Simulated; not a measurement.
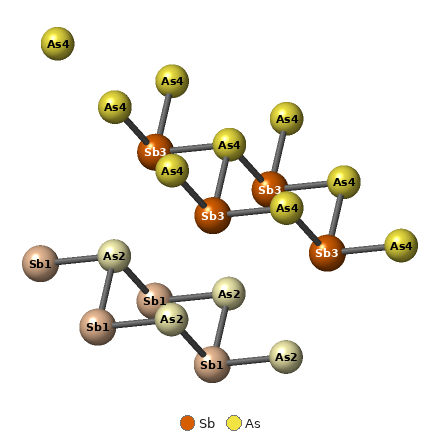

The system is a bilayer of two SbAs sheets (4 atoms in the cell); the picture shows the structure at the first grid point; the lower layer is drawn fainter. 
- The upper layer of a bilayer is slid over the lower one; relaxed at each slide: the heights of all atoms; the origin of the map has Sb3 above As2.
- Places are given modulo a cell vector. The map is drawn in real space over the plane of the slide.
- The scan uses a 6 × 6 grid; 10 points were computed and 26 follow by symmetry.
- Energies are in mJ/m², from the lowest grid point.
- The relaxed layer distance jumps between some neighbouring points.
- Computed with DFT PBE+D3(BJ), scalar-relativistic, plane waves, PAW. Settings: cutoff 420 eV, k-mesh 9×9×1, gaussian smearing 0.05 eV, no spin polarisation.

Its coordinates:

```
CELL_PARAMETERS angstrom
3.82359 0.00000 0.00000
-1.91180 3.31133 0.00000
0.00000 0.00000 20.53901
ATOMIC_POSITIONS crystal
Sb 0.33334 0.66668 0.21910
As 0.66667 0.33334 0.29314
Sb 0.66667 0.33334 0.47948
As 0.00000 0.00000 0.55352
```

Range: slide of the upper layer along the first cell vector from 0.000 to 0.833; slide of the upper layer along the second cell vector from 0.000 to 0.833.

What will the energy surface look like?

Answer. The lowest grid point is at (2/6, 4/6) of the cell vectors. The highest grid point, (0/6, 0/6) of the cell vectors, lies 199 mJ/m² above the lowest. Facing atoms of the upper layer at the lowest point: Sb above a hollow, the As behind them above Sb; at the highest: Sb above As. The relaxed distance between the facing planes is 2.47 Å at the lowest and 3.83 Å at the highest point.

| second ↓, first → | 0/6 | 1/6 | 2/6 | 3/6 | 4/6 | 5/6 |
| --- | --- | --- | --- | --- | --- | --- |
| 5/6 | 183 | 152 | 79 | 79 | 152 | 183 |
| 4/6 | 129 | 79 | 0 | 79 | 129 | 144 |
| 3/6 | 69 | 79 | 79 | 69 | 66 | 66 |
| 2/6 | 129 | 152 | 129 | 66 | 26 | 66 |
| 1/6 | 183 | 183 | 144 | 66 | 66 | 144 |
| 0/6 | 199 | 183 | 129 | 69 | 129 | 183 |

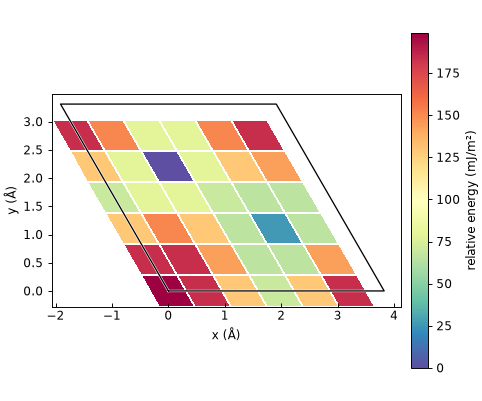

Drawn: one coloured cell a grid point, the outline of one cell of the plane.

Each point was launched as `dft run input.yaml --threads 1 --pin off --max-ram 3072MiB --backend cpu --events-out ev --progress --plain --runs-dir out`. The whole map (10 points run) took 20 min on 1 thread of Intel(R) Xeon(R) Platinum 8259CL CPU @ 2.50GHz (Skylake/Cascade Lake), with other jobs on the host.
